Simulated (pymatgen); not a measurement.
# Reading strain from powder lines: InNi₂SbO₆

InNi₂SbO₆, trigonal, space group R3 (No. 146); a = 5.286 Å and c = 14.240 Å (computed by DFT). Kinematic patterns for Co Kα₁ radiation (1.7890 Å), computed for this cell and for copies with all axes scaled by −2.0 % and +0.5 %.

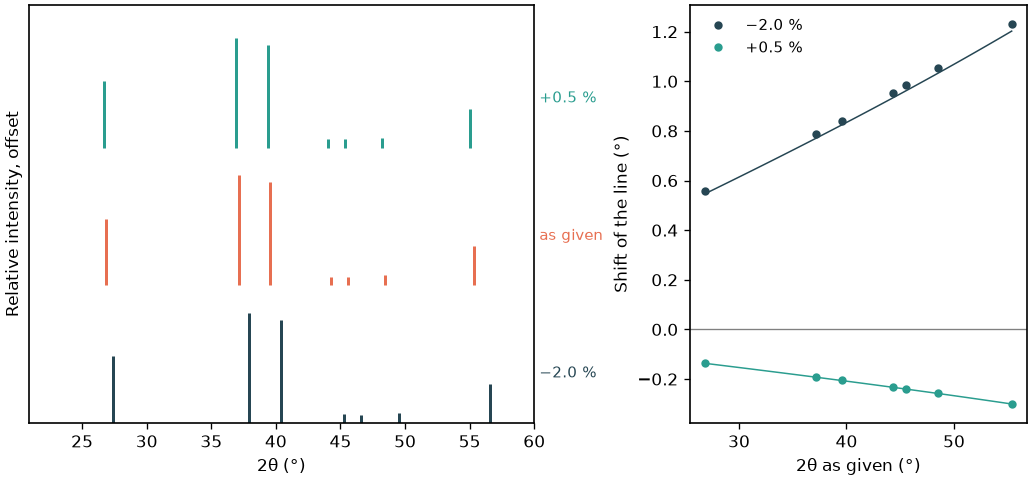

When every axis shrinks by 2.0 %, (012) at 26.86° moves by 0.56° and (024) at 55.37° by 1.23°. Differentiating Bragg's law gives Δ(2θ) = −2 tan θ · Δd/d (the curves on the right), so the same strain shifts lines at high angles most. That's why lattice constants are best taken from them.

Run times and hardware (pymatgen, X-ray powder pattern, InNi2SbO6): 3 runs, 1.4 to 1.9 s each, on 1 thread of Arm Neoverse V2, shared host.
